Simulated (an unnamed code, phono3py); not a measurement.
# AlAs: how well the lattice conducts heat

AlAs in the cubic space group F4̄3m; a = 5.678 Å. r²SCAN force constants from the unnamed code, conductivity by phono3py, at the computed lattice constants; third-order terms from a 3 × 3 × 3 supercell, between atoms up to 4.2 Å apart, 19 × 19 × 19 phonon wavevectors.

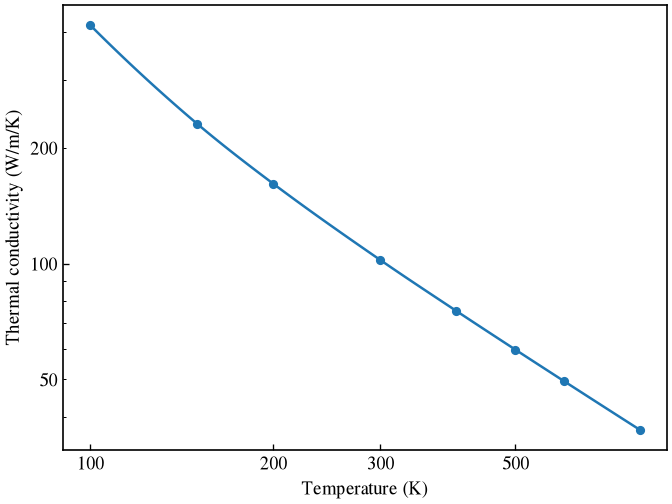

At 300 K the lattice conducts 100 W/m/K. From 300 K up the conductivity falls as T to the power −1.03, close to the 1/T that scattering between three phonons gives. Three-phonon scattering is included in the relaxation-time approximation, which counts normal processes as resistive and so tends to lie low. Four-phonon processes, which would lower the values, aren't included, nor are surfaces and defects, which limit real samples at low temperature.

Wall times of the underlying runs (r2SCAN, AlAs, 2 atoms in the unit cell, third-order supercell 3×3×3, dense mesh 19×19×19), all on 16 threads of Arm Neoverse N1, shared host:

| program | run | k-mesh | cutoff | q-mesh | supercell | wall time |
| --- | --- | --- | --- | --- | --- | --- |
| unnamed code | finite-displacement phonons and thermal conductivity | 6×6×6 | 500 eV | 6×6×6 | – | 50 min |
| phono3py | three-phonon scattering from given force constants | – | – | – | 6×6×6 | 25 s |
